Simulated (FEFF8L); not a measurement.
# EXAFS of CeMn₂Ge₂ at the Ge K edge

CeMn₂Ge₂ in the tetragonal space group I4/mmm, with a = 4.195 Å and c = 10.895 Å. The EXAFS of the Ge atoms was computed with FEFF from the structure: scattering paths within 5.5 Å, amplitude factor 1. Left: the oscillations, weighted by k². Right: the size of their Fourier transform over k from 3 to 14.5 1/Å. Ticks at the foot mark the neighbours' distances.

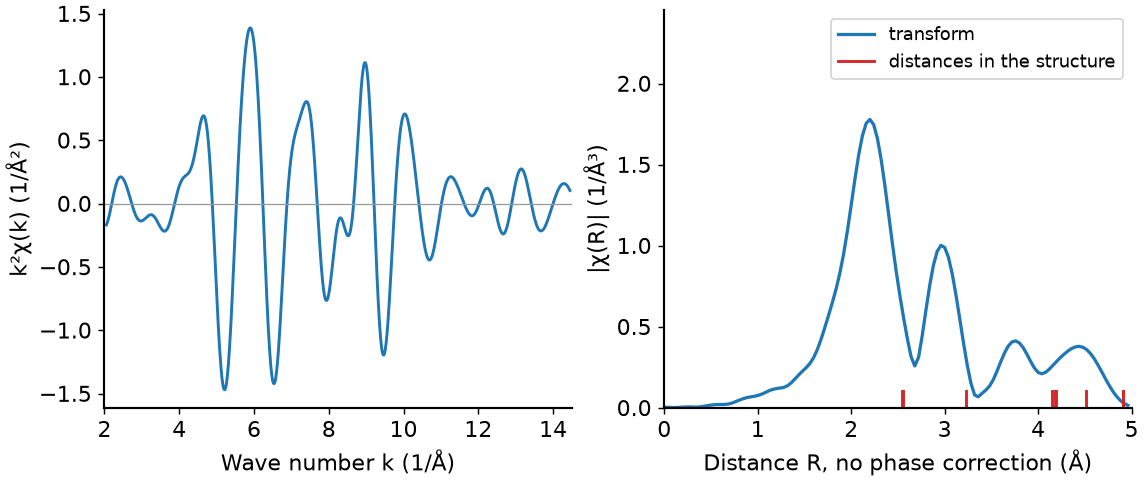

The transform's highest peak stands at 2.20 Å, 0.35 Å short of the nearest shell (one Ge at 2.54 Å and four Mn at 2.55 Å): without a phase correction peaks appear at too small a distance. Farther out follow four Ce at 3.23 Å, four Ge at 4.15 Å and one Ce at 4.18 Å. The damping is that of 300 K in a Debye model with an assumed Debye temperature of 300 K. As all pairs share one Debye temperature, stiff bonds come out too soft and soft ones too stiff. The cell comes from a calculation, not from diffraction.

Measured cost: 2.2 s on 1 thread of Arm Neoverse N1, shared host (FEFF8L, EXAFS paths, CeMn2Ge2, core hole full).
